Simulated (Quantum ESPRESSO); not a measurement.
# Magnetism of FeGe against volume

FeGe, cubic, space group P2₁3 (No. 198), a = 4.700 Å. Two magnetic states were followed over a range of volumes, calculated in Quantum ESPRESSO with the PBEsol functional (a plane-wave cutoff of 544 eV and 8 × 8 × 8 k-points); the cell was scaled and nothing relaxed.

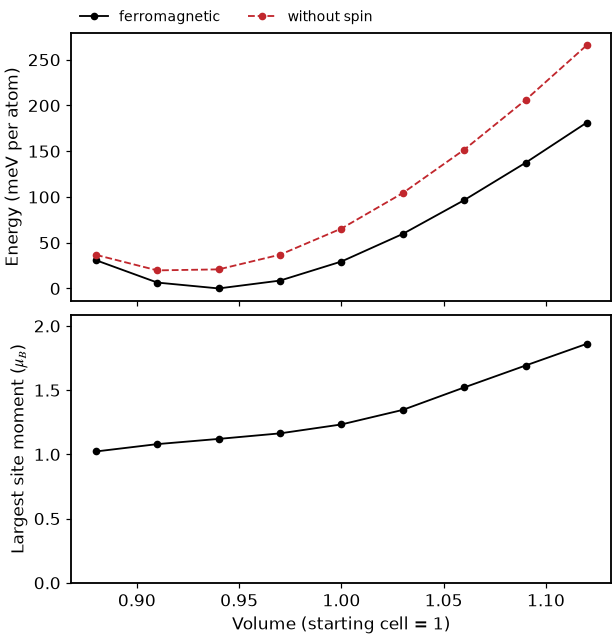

Of the states tried, the ferromagnetic one is lowest at every volume. In the ferromagnetic state the largest moment grows from 1.02 to 1.86 μB as the cell expands from 0.88 to 1.12. The magnetic state wants more room: its energy is lowest near 0.94, that without spin near 0.92. This is the magnetovolume effect. The real crystal takes a spiral order below about 280 K (arXiv:1705.03397), which collinear runs can't give.

Measured cost of this study's runs, whether or not they are used above (Quantum ESPRESSO's pw.x, SCF, FeGe, 8 atoms, k-mesh 8×8×8, cutoff 544.2 eV), all on 4 MPI ranks of Intel Xeon at 2.70GHz, shared host:

| level | runs | wall time |
| --- | --- | --- |
| PBEsol, spin-polarised | 9 | 1.9 to 3.2 min each |
| PBEsol | 9 | 51 to 83 s each |

[This study's Quantum ESPRESSO runs used version 7.5.]
